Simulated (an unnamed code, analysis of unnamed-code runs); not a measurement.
**Where V_C puts its levels in the gap of C (Fd-3m)**

Aim: at which Fermi levels does V_C in C (Fd-3m) change its charge? The model is a cell of 64 host atoms with 1 C taken out.

Method: place-levels on r2SCAN runs: charge-transition levels and formation energies with image-charge correction and potential alignment at the atomic sites, in the unnamed code.

Experimental background.

“Enhanced Electron Emission Performance and Air‐Surface Stability in ScO‐Terminated Diamond for Thermionic Energy Converters” (2024, pmc:11600692) quotes from earlier work for C, diamond (bulk crystal): band gap (experimental band gap used as input) 5.47 eV [Literature experimental gap used as input, no source or temperature given; indirect gap …].

### 1. The structure

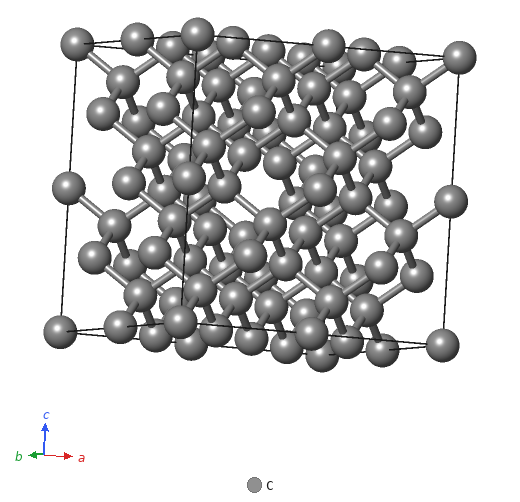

The cell as given, from a free direction (carbon grey). Bonds to atoms that aren't drawn are left out. Some periodic images of atoms are drawn too.

The cell holds 63 atoms: 63 C. Cell: a = 7.121 Å, b = 7.121 Å, c = 7.121 Å, α = 90.0°, β = 90.0°, γ = 90.0°. It derives from C (space group Fd-3m). Nearest the centre at fractional (0.500, 0.500, 0.500): C23 at 1.54 Å, C38 at 1.54 Å, C60 at 1.54 Å, C16 at 1.54 Å, C28 at 2.52 Å, C27 at 2.52 Å, C19 at 2.52 Å, C12 at 2.52 Å.

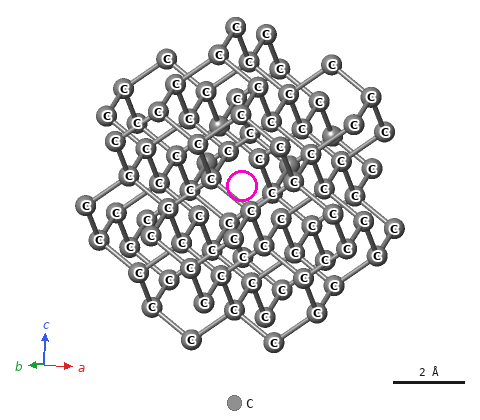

The atoms within 5 Å of the centre. A ring marks the centre wherever it is empty.

The host's dielectric constants go in as inputs: 5.87 for the electrons alone, 5.87 with the ions, from a response run on this crystal (DFPT, PBEsol) at that run's own cell.

The cell's shortest repeat is 7.1 Å.

### 2. Charge states

A transition level is the Fermi level at which two charge states cost the same, so each charge needs its own total energy, at its own relaxed structure.

Random displacements of about 0.05 Å break the site symmetry at the start, so that the relaxation can reach a distorted minimum if there is one. Forces are taken at the zone centre alone. The cell holds 1 electron more than the neutral one, with a uniform background that keeps it neutral on the whole. The moment is locked at 3 μB to get this spin state; other moments, where tried, are runs of their own.

The sampling was tested on the host first: at the k-points planned (1x1x1 Gamma-centred) its energy lies 0.098 eV an atom from the dense-mesh value, so the final energies take a denser sampling.

One state's input; the others differ in charge, spin, start and seed, and in occupations where the table says so.

The input, qm1_M3.relax_smeared/input.yaml:

```yaml
crystal:
  lattice:
    - [7.1205178, 0.0, 0.0]
    - [0.0, 7.1205178, 0.0]
    - [0.0, 0.0, 7.1205178]
  atoms:
    - { symbol: C, position: [0.0, 0.0, 0.0] }
    - { symbol: C, position: [0.0, 0.25, 0.25] }
[... 9 atom lines left out ...]
    - { symbol: C, position: [0.25, 0.25, 0.5] }
[... 3 atom lines left out ...]
    - { symbol: C, position: [0.375, 0.375, 0.625] }
[... 2 atom lines left out ...]
    - { symbol: C, position: [0.25, 0.5, 0.25] }
[... 3 atom lines left out ...]
    - { symbol: C, position: [0.375, 0.625, 0.375] }
[... 3 atom lines left out ...]
    - { symbol: C, position: [0.25, 0.5, 0.75] }
    - { symbol: C, position: [0.25, 0.75, 0.5] }
[... 5 atom lines left out ...]
    - { symbol: C, position: [0.5, 0.25, 0.25] }
[... 3 atom lines left out ...]
    - { symbol: C, position: [0.625, 0.375, 0.375] }
[... 3 atom lines left out ...]
    - { symbol: C, position: [0.5, 0.25, 0.75] }
[... 1 atom line left out ...]
    - { symbol: C, position: [0.75, 0.25, 0.5] }
    - { symbol: C, position: [0.625, 0.125, 0.625] }
    - { symbol: C, position: [0.625, 0.375, 0.875] }
[... 3 atom lines left out ...]
    - { symbol: C, position: [0.5, 0.75, 0.25] }
    - { symbol: C, position: [0.75, 0.5, 0.25] }
[... 1 atom line left out ...]
    - { symbol: C, position: [0.625, 0.625, 0.125] }
[... 1 atom line left out ...]
    - { symbol: C, position: [0.875, 0.625, 0.375] }
[... 1 atom line left out ...]
    - { symbol: C, position: [0.5, 0.75, 0.75] }
    - { symbol: C, position: [0.75, 0.5, 0.75] }
    - { symbol: C, position: [0.75, 0.75, 0.5] }
    - { symbol: C, position: [0.625, 0.625, 0.625] }
[... 2 atom lines left out ...]
    - { symbol: C, position: [0.875, 0.875, 0.625] }
  host:
    repeats: [2, 2, 2]
    atoms:
      - { symbol: C, position: [0.0, 0.0, 0.0] }
      - { symbol: C, position: [0.0, 0.5, 0.5] }
      # ... 6 more atoms of the perfect host
total_charge: -1
basis:
  ecutwfc: 500
  xc_grid: 2
hamiltonian:
  xc: r2scan
kpoints:
  mp_grid: { grid: [1, 1, 1] }
magnetization:
  spin_polarized: true
  initial_magnetization: 3
  spin_locking: { lock_magnetization: hard }
scf:
  occupations: { method: fermi_dirac, width: 0.01 }
  max_iter: 80
output:
  forces: true
  charged_corrections:
    epsilon: 5.87
    static_epsilon: 5.87
    defect_position: [0.5, 0.5, 0.5]
relax:
  f_tol: 0.01
  max_steps: 80
  random_displacement: { amplitude: 0.05, seed: 1855 }
checkpoint:
  write: "../qm1_M3.relax_smeared.run"
  compress: false
  write_wavefunctions: true
  write_every: 100000
```

The run is started by

```
$ dft run input.yaml --threads 4 --pin off --max-ram 8478MiB --backend cpu --events-out ev --progress --plain --runs-dir out
```

The relaxed structure is kept and the sampling changed to a 2×2×2 shifted mesh.

The run of this state that the levels use, under r2SCAN:

The input, qm1_M3.point/input.yaml:

```yaml
crystal:
  checkpoint: "../qm1_M3.relax_smeared.run"
  host: checkpoint
total_charge: -1
basis:
  ecutwfc: 500
  xc_grid: 2
hamiltonian:
  xc: r2scan
kpoints:
  mp_grid: { grid: [2, 2, 2], shift: [0.5, 0.5, 0.5] }
magnetization:
  spin_polarized: true
  initial_magnetization: 3
  spin_locking: { lock_magnetization: hard }
scf:
  occupations: { method: fermi_dirac, width: 0.01 }
  max_iter: 80
output:
  forces: true
  eigenvalues: true
  charged_corrections:
    epsilon: 5.87
    static_epsilon: 5.87
    defect_position: [0.5, 0.5, 0.5]
  eigenstates: { localisation: true }
  populations: true
  efg: {}
checkpoint:
  read: "../qm1_M3.relax_smeared.run"
  write: "../qm1_M3.point.run"
  compress: false
  write_wavefunctions: false
  write_every: 100000
```

Relaxations under r2SCAN at the zone centre alone; times on 4 threads of Arm Neoverse V1, shared host:

```tsv
charge	moment (μB)	occupations	outcome	steps	largest displacement against the far atoms (Å)	time
0	0	fermi-dirac	converged	7	0.13	38 s
0	2	fermi-dirac	converged	7	0.14	68 s
−1	3	fermi-dirac	converged	5	0.12	49 s
−1	1	fermi-dirac	converged	6	0.16	65 s
```

Single points under r2SCAN at a 2×2×2 shifted mesh; times on 4 threads of Arm Neoverse V1, shared host:

```tsv
charge	moment (μB)	occupations	outcome	time
0	0	fermi-dirac	converged	40 s
0	2	fermi-dirac	converged	94 s
−1	3	fermi-dirac	converged	80 s
−1	1	fermi-dirac	converged	61 s
```

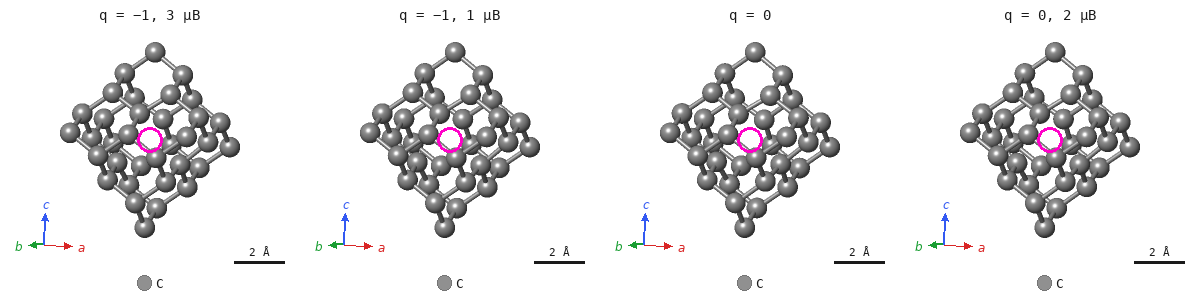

The structures near the centre after relaxation with r2SCAN, by charge. A ring marks the centre wherever it is empty.

Distances (Å) from the ideal centre to the nearest atoms after relaxation with r2SCAN:

```tsv
charge	moment (μB)	1.	2.	3.	4.	5.	6.
−1	3	C 1.66	C 1.66	C 1.67	C 1.67	C 2.50	C 2.50
−1	1	C 1.65	C 1.66	C 1.66	C 1.70	C 2.50	C 2.50
0	0	C 1.65	C 1.65	C 1.66	C 1.66	C 2.46	C 2.46
0	2	C 1.65	C 1.68	C 1.68	C 1.68	C 2.49	C 2.49
```

### 3. place-levels, r2SCAN

A charged cell interacts with its images and the background, and its potential has another zero than the host's. place-levels removes the first by a point-charge model, screened by the static dielectric constant since the ions have relaxed around the charge, and the second by comparing potentials at atoms far from the defect.

The host is a run of the defect-free crystal in the same cutoffs, grids and k-points, so that basis and sampling errors cancel in part in the differences. The host is run in a cell of 8 atoms on a matching mesh. Its band edges are searched through the zone by a band path, so the gap is smaller than, or equal to, that on the mesh. Chemical potentials are energies per atom of C (diamond), run with the same functional and cutoff. Carbon is taken as diamond, which semilocal functionals can put about 0.1 eV an atom over graphite.

The input, levels.point.yaml:

```yaml
host:
  run: host.point.run
states: [q0.point.run, q0_M2.point.run, qm1_M3.point.run, qm1_M1.point.run]
geometry_from:
  q0.point.run: q0.relax_smeared.run
  q0_M2.point.run: q0_M2.relax_smeared.run
  qm1_M3.point.run: qm1_M3.relax_smeared.run
  qm1_M1.point.run: qm1_M1.relax_smeared.run
chemical_potentials:
  C:
    energy: -251.555749
    dataset: <sha256 of the dataset>
epsilon: 5.87
static_epsilon: 5.87
vertical:
  - { from: qm1_M3.point.run, to: qm1_M3.point_neutral.run }
  - { from: qm1_M1.point.run, to: qm1_M1.point_neutral.run }
```

The run is started by

```
$ dft place-levels levels.point.yaml -- --threads 4 --pin off --max-ram 8478MiB
```

What it wrote:

```text
[... repeated set-up lines and file paths are left out, and long positions are rounded to six places ...]
(0/-1) 1.650 eV above the valence edge, 2.711 eV under the conduction edge
formation energy of charge 0: +6.550 eV with the Fermi level at the valence edge
formation energy of charge -1: +8.201 eV with the Fermi level at the valence edge
vertical -1 to 0: no energy, since no alignment is typed
  the change from vertical[0].from (qm1_M3.point.run) to vertical[0].to (qm1_M3.point_neutral.run): by its potential at epsilon 5.87 it stands at 0.500 0.500 0.499, with an rms radius of about 2.9 Å (1.7 1.7 1.7 Å across the planes of the cell's vectors); [...]
vertical -1 to 0: no energy, since no alignment is typed
  the change from vertical[1].from (qm1_M1.point.run) to vertical[1].to (qm1_M1.point_neutral.run): by its potential at epsilon 5.87 it stands at 0.445 0.555 0.555, with an rms radius of about 2.8 Å (1.6 1.6 1.6 Å across the planes of the cell's vectors); [...]
  edges by r2scan, gap 4.361 eV; the host is sampled to repeats of 20.14 Å
  the defect's cells are sampled to repeats of 20.14 Å, like sampling
  charge 0: +0.000 eV for its dipole among its images, +0.008 omitted
  charge -1: -15826.4367 eV with its correction of +0.751 eV, at epsilon 5.87, aligned at sites: -0.2623 eV, mean over 35 atomic sites at or beyond 3.56 Å from the defect at [0.5000, 0.5000, 0.5000], with +0.000000 for the charge's moments and without [...]
  charge 0: states[0] (q0.point.run) stands 0.491 eV higher, with a moment of 0.00 μB against 2.00
  charge -1: states[3] (qm1_M1.point.run) stands 0.291 eV higher, with a moment of 1.00 μB against 3.00
  of states[1] (q0_M2.point.run): stability_check_not_made
  of states[2] (qm1_M3.point.run): it parts from the run at its places by a charge that spreads by about 1.7 Å along one vector (1.2 Å or more is wide), by its potential at epsilon 5.87, taken for that of held ions (one typed too small widens it), where the [...]
  of states[3] (qm1_M1.point.run): it parts from the run at its places by a charge that spreads by about 1.6 Å along one vector (1.2 Å or more is wide), by its potential at epsilon 5.87, taken for that of held ions (one typed too small widens it), where the [...]
  of vertical[0].from (qm1_M3.point.run): stability_check_not_made; [...]
  of vertical[1].from (qm1_M1.point.run): stability_check_not_made; [...]
```

It took 0.44 s on 4 threads of Arm Neoverse V1, shared host.

Levels between the charges placed, in eV above the valence top:

```tsv
	gap (eV)	(0/−1)
r2SCAN	4.36	1.65
```

Corrections by state:

```tsv
charge	moment (μB)	image terms and alignment (eV)	band filling (eV)	ε used	over the lowest of its charge, as the program ranks them, band filling apart (eV)
0	2.0	0.000	-	-	0.000
−1	3.0	0.751	-	5.87	0.000
0	0.0	0.000	-	-	0.491
−1	1.0	0.753	-	5.87	0.291
```

The charged structures listed were also run neutral, and place-levels reads from each pair, by the potential or the spins, how wide the charge is by which they differ; that can be the carrier of either run.

```tsv
charge	rms radius (Å)	spread where it is widest against the cell (Å)	wide from (Å)	reading
−1	2.9	1.69	1.23	wide
```

The neutral runs of these pairs need not share the spin of the lowest neutral state, and very wide values only mean spread over the cell.

From the program's caveats on the states, each cut to its opening words:

- charge 0 (2 μB), −1 (3 μB), −1 (1 μB): flagged: stability check not made
- charge −1 (3 μB): it parts from the run at its places by a charge that spreads by about 1.7 Å along one vector (1.2 Å or more is wide), by its potential at epsilon 5.87, taken [...]
- charge −1 (1 μB): it parts from the run at its places by a charge that spreads by about 1.6 Å along one vector (1.2 Å or more is wide), by its potential at epsilon 5.87, taken [...]

Chemical potentials of the elements' reference phases, run alike. Formation energy by charge state (elemental references; gap 4.36 eV):

```tsv
charge	at valence top (eV)	at conduction bottom (eV)	correction included (eV)
0	6.55	6.55	0.00
−1	8.20	3.84	0.75
```

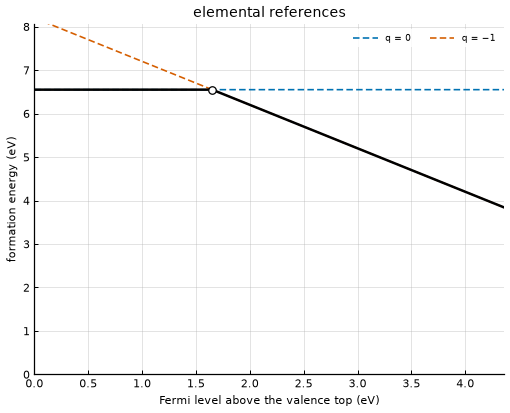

Formation energy against Fermi level; the thick line follows the lowest charge state and circles mark the transition levels.

The charge transition levels (eV, zero at the valence-band top of the host):

```tsv
	conduction bottom	valence top
V_C	4.36	0.00
```

```tsv
	level	energy (eV)
V_C	(0/−1)	1.65
```

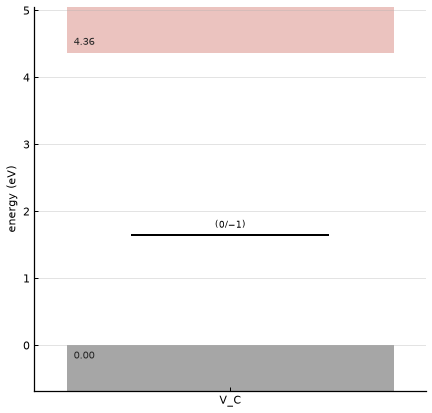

Charge transition levels. Shaded: valence and conduction bands.

### 4. Outcome

| Quantity | Value |
| --- | --- |
| gap of the host | 4.36 eV (r2SCAN) |
| level (0/minus 1) | 1.65 eV above the valence top |
| lowest of the charges placed, just above the valence top (0.02 eV) | 0 |
| lowest of the charges placed, just below the conduction bottom (0.02 eV) | −1 |
| lowest formation energy at mid-gap of the charges run, elemental references | 6.02 eV |

What this shows: Of the charges placed (−1 and 0), the lowest changes at 1.65 eV (0/−1) above the valence top, in a gap of 4.36 eV. Charges above 0 and below −1 were not placed, so these runs say nothing of levels that involve them. States placed: 0 at 2 μB and 0 μB; −1 at 3 μB and 1 μB. Other spin states or structures, where not listed, weren't placed. Keep in mind: the images are only 7.1 Å apart; r2SCAN makes the gap too small and tends to spread out bound carriers; force components of up to 0.44 eV/Å remain in a run at the final settings.

Calculation against experiment:

| quantity | measured | r2SCAN |
| --- | --- | --- |
| band gap (least gap of the host) (eV) | 5.47 | 4.36 (-1.11 eV) |

Measured values from pmc:11600692 (2024).

Verdict: The band gap is off by -1.11 eV: a clear miss. Local and semilocal functionals usually give gaps below the measured ones. Zero-point and thermal motion shift the measured gap.

[Logs are printed without paths, hosts, clocks, repeated set-up lines and the standing remarks that a program may print on its own settings, such as how far it seeks lower states.]

[Hosts, paths, dates, database ids (printed as entryN), source tags and the programs' standing remarks are cut or masked in the printed files.]

[Where a table of states has a column of steps, it counts the stored structures, which are thinned; the runs took as many ionic steps or more.]

[A defect's name tells the site on which it was built; relaxed atoms can leave that site.]

[For some hosts the program warned that the k-mesh of the response run may be too coarse for force constants and the static dielectric constant; such warnings are not shown here.]
